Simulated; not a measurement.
**AlAs (F-43m): spin-orbit coupling beyond the local functionals**

How far does spin-orbit coupling move the gap of AlAs (F-43m)?

Calculated with the unnamed code; density functionals with and without spin-orbit coupling, plane waves, PAW.

**Experimental background.**

- Gap 3.018 eV: lowest direct gap at Gamma; earlier measurement quoted from literature, technique not stated; 300 K; bulk crystal (pure AlAs, literature value used as model input) (quoted in “Simultaneous Measurement of Mid-Infrared Refractive Indices in Thin-Film Heterostructures: Methodology and Results for GaAs/AlGaAs”, 2023, arxiv:2301.08293).

### 1. Set-up

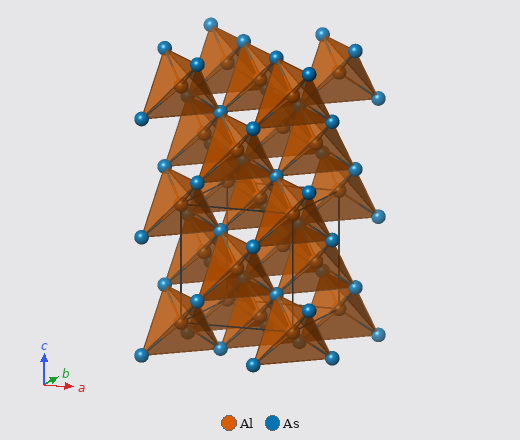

The starting structure, seen slightly off an axis (aluminium orange, arsenic blue). 1×1×2 cells are drawn. This picture shows the conventional cell, with its axes. Some periodic images of atoms are drawn too.

The cell and positions come from the Crystallography Open Database and are kept as given unless a step says otherwise.

### 2. HSE06, 4×4×4 mesh

This step: DFT, HSE06, plane waves, PAW; PAW set soft_1.

Input file input.yaml:

```yaml
crystal:
  lattice:
    - [0.0, 2.8304, 2.8304]
    - [2.8304, 0.0, 2.8304]
    - [2.8304, 2.8304, 0.0]
  atoms:
    - { symbol: Al, position: [0.0, 0.0, 0.0] }
    - { symbol: As, position: [0.25, 0.25, 0.25] }
kpoints:
  mp_grid: { grid: [4, 4, 4] }
  band_path:
    path:
      - [0.0, 0.0, 0.0]
      - [-0.5, -0.5, 0.0]
      - [-0.375, -0.375, 0.25]
      - [-0.375, 0.0, 0.375]
      - [0.0, 0.0, 0.5]
      - [-0.5, -0.25, 0.25]
    npoints: 1
hamiltonian:
  xc: hse06
  pseudopotentials: { kind: paw, paw: { folder: soft_1 } }
scf:
  occupations: { method: fixed }
  n_extra_bands: 4
output:
  eigenvalues: true
  write_density: true
  write_potential: true
  elf: true
  volumetric_format: npy
```

Command:

```sh
> dft run input.yaml --threads 3 --pin off --max-ram 92160MiB --backend cuda --events-out ev --progress --plain --runs-dir out --devices 1 --max-vram 13GiB
```

Numbers of over 12 decimals in the logs are rounded to 6 here.

The program printed:

```text
scf.n_extra_bands = 4 over 9 filled bands (N_el = 18.0): the run solves 13 bands
GPUs: using 1 of 1 available (devices: 1).
Engine: dft, x86_64-unknown-linux-gnu
Pseudopotentials: kind: paw
Pseudopotential: Al, paw, valence charge 3, recommended cutoff 420 eV (normal), soft_1/Al.paw
Pseudopotential: As, paw, valence charge 15, recommended cutoff 420 eV (normal), soft_1/As.paw
Functional definition: HSE06
  parameter a = 0.25
  parameter omega = 0.11/bohr
  exchange = pbe_x - a*pbe_x_sr(omega) + a*exact_x_sr(omega)
  correlation = pbe_c
davidson cushion auto → on  (no smearing: the cushion is to keep the highest requested band from converging to the state above it; pin scf.eigensolver.cushion to override)
device memory: the entry about to start is reckoned to put 0.8 GiB on a device that reports 26.8 GiB free (of which the cap on the GPU budget leaves the run 13.0 GiB)
GPU FFT provider: cuFFT
GPU libraries: cuBLAS 13.8.2, cuFFT 12.4.0, cuSOLVER 12.3.4
Crystal: 2 atoms, lattice volume = 45.350 Å³
Basis set: ecut = 420 eV, 893 PW (Γ)
Bands: 13, of which v1, the nominal top of the filled ones, is band 9 counted from 1 (8 counted from 0)
Symmetry: 24 space group operations
Space group: F-43m (ITA 216), of the structure as read, at distance tolerance 3.6e-5 Å
k-points: 8 of 64 (time reversal used)
Non-local potential: Al, projectors of the file, l = 0: 2, l = 1: 2, l = 2: 1
Non-local potential: As, projectors of the file, l = 0: 2, l = 1: 2, l = 2: 3, l = 3: 1
PAW form: soft (Blöchl's): semilocal exchange-correlation on the pseudo side does not see the compensation charge
PAW frozen core: Al, regenerated for the run's functional, and the local potential with it (the file was generated under x = pbe(κ = 0.804, μ = 0.219515), c = pbe(β = 0.066725))
PAW frozen core: As, regenerated for the run's functional, and the local potential with it (the file was generated under x = pbe(κ = 0.804, μ = 0.219515), c = pbe(β = 0.066725))
PAW one-centre angular grid: Al, 110 points (default); XC on 64 Gauss nodes
PAW one-centre angular grid: As, 590 points (default); XC on 64 Gauss nodes
Initial density: superposition of atomic densities (chi_scale 0.1, normalization cell, long waves kept (reshape's long-wave potential 0.00 eV rms))
Initial wavefunctions: pseudopotential atomic-orbital guess
GPU buffer pool allocated for 19683 grid points (all kernels)
GPU transforms: local potential and band sums: pruned to the plane-wave sphere, on 25×27×27
Functional: x = pbe(κ = 0.804, μ = 0.219515), c = pbe(β = 0.066725), warm-up for x = pbe(κ = 0.804, μ = 0.219515) + 0.25 (exact − pbe) at short range (hse, ω = 0.207870 Å⁻¹), c = pbe(β = 0.066725); HSE06 as pw.x's `hse` composes it (authors' and Libxc's form: `xc: wpbeh`)
[...]
Exchange kernel: α = 0.2500, screened, ω = 0.2079 Å⁻¹, Wigner–Seitz truncation, v(0) = 1026.9913 eV·Å³, q-mesh 4×4×4, nearest image of the exchange supercell L = 16.01 Å, pair-density grid 15×15×15, without the augmentation charges, whose exchange is taken in its separable form by FFT convolution over the k-point mesh (sized by the pseudopotential files, 24×24×24 at the most), smooth part of the exact exchange by density-matrix convolution in up to 1.21 GiB of GPU memory as planned if the GPU has room (build and FFT work areas not counted)
Frozen-core exchange: fock
SCF iter   1: F=—  HF=-5396.240464 eV  |F-HF|=—  |Δ(HF+E_count)|=         —  Δρ=5.67e-5  dr2=5.23e-7  ethr=8.46e-7  ⟨swp⟩=2.2  Hψ=242  notcnv=0
preconditioner: auto → none  [insulator: Δε(μ)=2.091 eV  Ē_g=11.182 eV  n_scr=14 (ndim 8)  ℏωp=15.6 eV  f_vac=0.009]
iter 2 solved again at ethr=2.59e-10 eV; its pass at ethr=2.74e-9 eV (dr2=4.66e-8 eV) is discarded
SCF iter   2: F=—  HF=-5396.240464 eV  |F-HF|=—  |Δ(HF+E_count)|=   1.39e-7  Δρ=1.67e-5  dr2=7.04e-8  ethr=2.59e-10  ⟨swp⟩=2.0  Hψ=670  notcnv=0
SCF iter   3: F=-5396.240464 eV  HF=-5396.240464 eV  |F-HF|=1.26e-8  |Δ(HF+E_count)|=   1.73e-8  Δρ=4.66e-6  dr2=3.01e-8  ethr=2.59e-10  ⟨swp⟩=3.2  Hψ=344  notcnv=0
SCF 3 converged in 3 iterations: F = -5396.240464 eV  dr2 = 3.01e-8
hybrid outer 2: dexx = +2.308e-7 eV, tail = 8.18e-8 eV, Δε = 2.48e-3 eV (about 2.42e-4 eV left of the loop's levels)
device memory: the entry about to start is reckoned to put 0.3 GiB on a device that reports 26.8 GiB free (of which the cap on the GPU budget leaves the run 13.0 GiB)
NSCF: frozen V_eff on 6 k-points
hybrid SCF converged: 2 outer / 9 inner (+4 warm-up), last move |dexx| = 2.31e-7 eV, tail = 8.18e-8 eV
Stability not checked: this state was not tested for a lower state beside it, because the functional holds exact exchange (a hybrid, or Hartree-Fock), whose exchange loop this test does not read (fock_operator; see scf.lower_state_search)
Free energy (F): -5396.240465 eV
Frozen-core exchange: fock
Harris-Foulkes:  -5396.240465 eV  (|F-HF|=1.26e-8)
Internal energy: -5396.240465 eV  (E = F + TS)
E sigma→0 (E₀):  -5396.240465 eV
Fermi energy:    5.680391 eV
--- Per-component energies (eV) ---
  E_band       = -315.271996
  E_kinetic    = 120.934083
  E_local      = -2380.723225  (includes V_loc(G=0)·N_el)
  E_nonlocal   = -385.139428
  E_hartree    = 1297.236048
  E_xc         = -88.423627
  E_vxc        = -83.873307  (∫ρ·V_xc dr)
  E_exx        = -64.997655  (= α·E_x^exact, valence–valence)
  E_paw        = -2437.985512  (= ΣΔE_a)
  E_vpaw       = -50.942292  (= ΣTr[D̂ρ^β])
  E_aug_tail   = -0.000005  (compensation charges beyond the density's cutoff)
  E_ewald      = -1456.336059
  E_core_change = -0.805085  (= ΣΔE_core)
  E_smearing   = -0.000000  (= −TS)
  E_closure    = -0.000000  (closes the sum)
  Σ components = -5396.240465   (vs F -5396.240465, Δ=9.09e-13)
--- Band table (eV; the first three rows and the last of 8) ---
  k-point 0: bands = [... 5 lower, -7.3480, 5.6804, 5.6804, 5.6804, 8.6706, 10.8442, 10.8442, 10.8442]
  k-point 1: bands = [... 5 lower, -6.7013, 2.0529, 5.1669, 5.1669, 9.1509, 11.5019, 11.5019, 13.1631]
  k-point 2: bands = [... 5 lower, -5.7456, -0.4182, 4.7836, 4.7836, 8.6365, 11.2262, 11.2262, 14.3805]
  k-point 7: bands = [... 5 lower, -5.0824, 0.1193, 2.2389, 2.6493, 10.7760, 12.3415, 12.4017, 12.6111]
```

Wall time 16 s (1 × NVIDIA H100 80GB HBM3 (shared by 6 runs) with 3 threads of AMD EPYC 7R13 (Zen 3), shared host); peak memory 1 GiB; 14 s of CPU time.

Reading the cycles: dr2 is the Hartree energy of the density residual (eV), the measure of convergence; HF is the Harris–Foulkes estimate of the energy, which meets the free energy F at convergence.

Numbers from this step:

- gap: 2.091 eV
- valence top at: Γ
- conduction bottom at: X
- least direct gap: 2.990 eV
- exact-exchange fraction: 0.25

The gap is indirect, with the least direct gap 0.90 eV higher.

### 3. HSE06+SOC, 4×4×4 mesh

The many-body steps leave out spin-orbit coupling, so its effect is taken from a two-component run, with twice the bands.

This step: DFT, HSE06 with spin-orbit coupling, plane waves, PAW; PAW set soft_1.

Edit input.yaml of step 2 so:

```diff
@@ -21,6 +21,9 @@
   xc: hse06
-  pseudopotentials: { kind: paw, paw: { folder: soft_1 } }
+  pseudopotentials: { kind: paw_fr, paw: { folder: soft_1 } }
 scf:
   occupations: { method: fixed }
-  n_extra_bands: 4
+  n_extra_bands: 8
+magnetization:
+  noncollinear: true
+  spin_orbit: true
 output:
```

The program printed:

```text
[...]
GPUs: using 1 of 1 available (devices: 1).
[...]
non-collinear run that drives no moment, with spin-orbit: no starting moment large enough to seed its density (crystal.atoms[].spin), no starting occupations that ask for one, no magnetisation constraint and no magnetic field, so the semilocal B_xc is pinned to zero
[...]
GPU FFT provider: cuFFT
GPU libraries: cuBLAS 13.8.2, cuFFT 12.4.0, cuSOLVER 12.3.4
Crystal: 2 atoms, lattice volume = 45.350 Å³
Basis set: ecut = 420 eV, 893 PW (Γ)
Bands: 26, of which v1, the nominal top of the filled ones, is band 18 counted from 1 (17 counted from 0)
Symmetry: 24 space group operations + 24 with time reversal
[...]
k-points: 8 of 64 (time reversal used)
Projection manifold: j_resolved (fully-relativistic pseudo-atomic orbitals)
[...]
GPU buffer pool allocated for 19683 grid points (all kernels)
[...]
SCF iter   1: F=—  HF=-5394.749938 eV  |F-HF|=—  |Δ(HF+E_count)|=         —  Δρ=3.77e-2  dr2=7.43e-1  dr2_m=0.00e0 (ungated)  ethr=1.00e-1  |M|=0.00e0 ∫|m|=0.00e0 μB  |m|>n=0.0e0 m-floor=0.0e0 τ_xc=0.0e0  β_m=0.30  ⟨swp⟩=4.1  Hψ=798  notcnv=0
[...]
SCF iter   5: F=-5394.621039 eV  HF=-5394.621032 eV  |F-HF|=6.90e-6  |Δ(HF+E_count)|=   1.02e-4  Δρ=2.34e-4  dr2=1.26e-5  dr2_m=0.00e0 (ungated)  ethr=1.30e-6  |M|=0.00e0 ∫|m|=0.00e0 μB  |m|>n=0.0e0 m-floor=0.0e0 τ_xc=0.0e0  ⟨swp⟩=4.0  Hψ=593  notcnv=0
SCF 1 stopped early in 5 iterations: F = -5394.621039 eV  dr2 = 1.26e-5
[...]
GPU FFT provider: cuFFT
GPU libraries: cuBLAS 13.8.2, cuFFT 12.4.0, cuSOLVER 12.3.4
Projection manifold: j_resolved (fully-relativistic pseudo-atomic orbitals)
[...]
GPU buffer pool allocated for 19683 grid points (all kernels)
[...]
Frozen-core exchange: fock
SCF iter   1: F=—  HF=-5395.481199 eV  |F-HF|=—  |Δ(HF+E_count)|=         —  Δρ=4.03e-3  dr2=4.78e-3  dr2_m=0.00e0 (ungated)  ethr=7.01e-7  |M|=0.00e0 ∫|m|=0.00e0 μB  |m|>n=0.0e0 m-floor=0.0e0 τ_xc=0.0e0  β_m=0.30  ⟨swp⟩=7.8  Hψ=1185  notcnv=0
[...]
SCF iter   6: F=-5395.477700 eV  HF=-5395.477700 eV  |F-HF|=5.88e-7  |Δ(HF+E_count)|=   4.60e-5  Δρ=5.08e-5  dr2=7.64e-7  dr2_m=0.00e0 (ungated)  ethr=1.41e-9  |M|=0.00e0 ∫|m|=0.00e0 μB  |m|>n=0.0e0 m-floor=0.0e0 τ_xc=0.0e0  ⟨swp⟩=5.1  Hψ=919  notcnv=0  defer=1
SCF 2 stopped early in 6 iterations: F = -5395.477700 eV  dr2 = 7.64e-7
hybrid outer 1: dexx = +4.480e-3 eV, tail = 3.03e-5 eV
GPU FFT provider: cuFFT
GPU libraries: cuBLAS 13.8.2, cuFFT 12.4.0, cuSOLVER 12.3.4
Projection manifold: j_resolved (fully-relativistic pseudo-atomic orbitals)
GPU buffer pool allocated for 19683 grid points (all kernels)
[...]
Frozen-core exchange: fock
SCF iter   1: F=—  HF=-5395.477947 eV  |F-HF|=—  |Δ(HF+E_count)|=         —  Δρ=5.47e-5  dr2=5.11e-7  dr2_m=0.00e0 (ungated)  ethr=8.40e-7  |M|=0.00e0 ∫|m|=0.00e0 μB  |m|>n=0.0e0 m-floor=0.0e0 τ_xc=0.0e0  β_m=0.30  ⟨swp⟩=2.2  Hψ=469  notcnv=0
[...]
SCF iter   3: F=-5395.477947 eV  HF=-5395.477947 eV  |F-HF|=6.47e-9  |Δ(HF+E_count)|=   1.23e-8  Δρ=7.70e-6  dr2=3.73e-8  dr2_m=0.00e0 (ungated)  ethr=5.34e-10  |M|=0.00e0 ∫|m|=0.00e0 μB  |m|>n=0.0e0 m-floor=0.0e0 τ_xc=0.0e0  ⟨swp⟩=3.1  Hψ=579  notcnv=0
SCF 3 converged in 3 iterations: F = -5395.477947 eV  dr2 = 3.73e-8
[...]
NSCF: frozen V_eff on 6 k-points
[...]
Magnetization: |M| = 0.0000 μB,  M = (+0.0000, +0.0000, +0.0000) μB
Absolute magnetization: 0.0000 μB (∫|m|)
  site 0: m = (+0.0000, +0.0000, +0.0000) μB, |m| = 0.0000 μB  (R = 1.01 Å)
  site 1: m = (+0.0000, +0.0000, +0.0000) μB, |m| = 0.0000 μB  (R = 1.01 Å)
Free energy (F): -5395.477947 eV
Frozen-core exchange: fock
[...]
Internal energy: -5395.477947 eV  (E = F + TS)
E sigma→0 (E₀):  -5395.477947 eV
Fermi energy:    5.784994 eV
[...]
--- Band table (eV; the first three rows and the last of 8) ---
  k-point 0: bands = [... 14 lower, 5.7850, 5.7850, 5.7850, 5.7850, 8.6712, 8.6712, 10.8199, 10.8199, ... 4 higher]
  k-point 1: bands = [... 14 lower, 5.0695, 5.0695, 5.2627, 5.2628, 9.1512, 9.1512, 11.4851, 11.4851, ... 4 higher]
  k-point 2: bands = [... 14 lower, 4.6887, 4.6887, 4.8755, 4.8755, 8.6368, 8.6368, 11.2167, 11.2167, ... 4 higher]
  k-point 7: bands = [... 14 lower, 2.1620, 2.3002, 2.6531, 2.6575, 10.7724, 10.7734, 12.2862, 12.3953, ... 4 higher]
```

It took 20 s on 1 × NVIDIA H100 80GB HBM3 (shared by 6 runs) with 3 threads; peak memory 1.3 GiB; 28 s of CPU time.

Numbers from this step:

| Property | Result |
| --- | --- |
| gap | 1.986 eV |
| valence top at | Γ |
| conduction bottom at | X |
| least direct gap | 2.886 eV |
| exact-exchange fraction | 0.25 |

The gap stands −0.10 eV against HSE06.

### 4. Together

Times are wall times on 1 × NVIDIA H100 80GB HBM3 (shared by 6 runs) with 3 threads of AMD EPYC 7R13 (Zen 3), shared host, good to a factor of about two.

```csv
level,gap (eV),with coupling (eV),change (eV),time,with coupling
HSE06,2.09,1.99,−0.10,16 s,20 s
```

### 5. What came out

* HSE06: 2.09 eV
* HSE06+SOC: 1.99 eV

Spin-orbit coupling changes the gap by −0.10 eV and the least direct gap by −0.10 eV. Against experiment, by HSE06+SOC: the direct gap of 2.89 eV lies −0.13 eV from the measured 3.018 eV (direct, 300 K, quoted 2023). An exciton line or allowed optical edge lies below the quasiparticle gap by the binding energy; a forbidden edge can push the onset above it. The lattice is static and excitons are left out.

[Paths, hosts, dates, memory and timing lines, banners, echoed tables and standing remarks are left out of the program output.]

[Logs are printed without paths, hosts, clocks, repeated set-up lines and the standing remarks that a program may print on its own settings, such as how far it seeks lower states.]

[Runs of the session that timed out or met a known fault of the program may be left out.]

[Cells called generated may have been cut or substituted from an entry of the Crystallography Open Database or the Materials Project.]

[Hosts, paths, dates, database ids (printed as entryN), source tags and the programs' standing remarks are cut or masked in the printed files.]
